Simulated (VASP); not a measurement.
# Structure of Ni₃Si

Ni₃Si (space group Pm3̄m, No. 221), with a = 3.461 Å. Cell and atoms were relaxed with PBEsol in VASP.

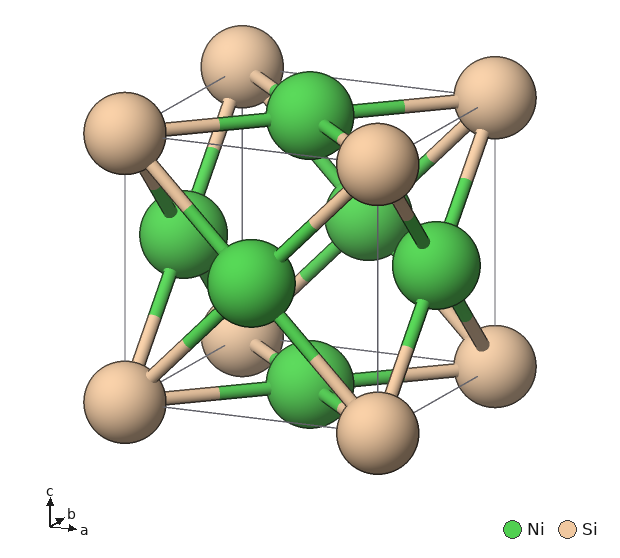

The frame is the conventional cell.

Around each Ni lie four Si, in a flat square, 2.45 Å away. Each Si is bound to twelve Ni. The bonds link all atoms into one three-dimensional net.

With 1 formula unit in a cell of 41.5 Å³ the density is 8.18 g/cm³. Whether Ni₃Si takes this structure at room conditions isn't tested here.

Cost of the run (VASP, cell relaxation, PBEsol, spin-polarised, SiNi3, 4 atoms, k-mesh 10×10×10, cutoff 450 eV): 29 s of wall time on 8 MPI ranks of Intel Xeon 6975P-C (Granite Rapids), shared host.
